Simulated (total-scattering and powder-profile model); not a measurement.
# Distances between atoms in Fe: the function G(r)

Fe, cubic, space group Im3̄m (No. 229); a = 2.886 Å. G(r) = 4πr(ρ(r) − ρ₀) was simulated for X-rays from the atoms' positions and thermal motion, cut at Q = 22 Å⁻¹ as a measurement would be.

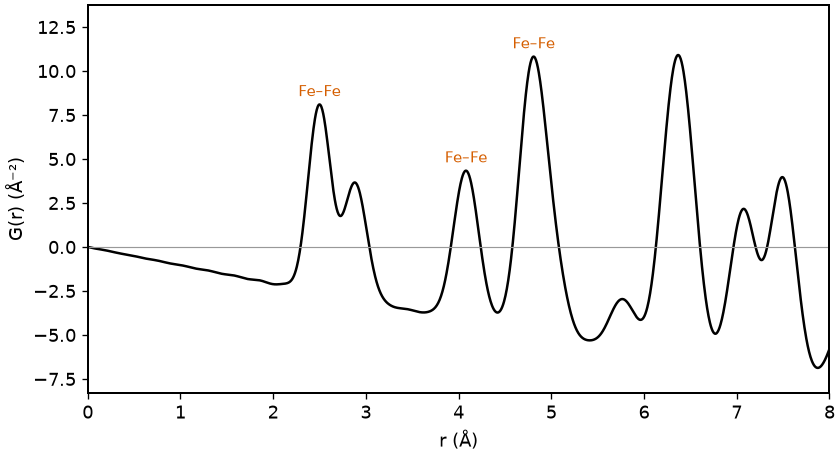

Fe–Fe pairs make the first peak, at 2.50 Å. In the structure Fe has eight Fe neighbours at 2.50 Å. Next come Fe–Fe pairs at 2.89 Å. Below the first distance there are no pairs, so G(r) falls along −4πρ₀r, here with ρ₀ = 0.083 atoms/Å³; the ripples on that line and between the peaks come from the cut at Q = 22 Å⁻¹.

```
 pair  distance (Å)  neighbours per first atom
Fe–Fe          2.50                          8
Fe–Fe          2.89                          6
Fe–Fe          4.08                         12
Fe–Fe          4.79                         24
Fe–Fe          5.00                          8
Fe–Fe          5.77                          6
```
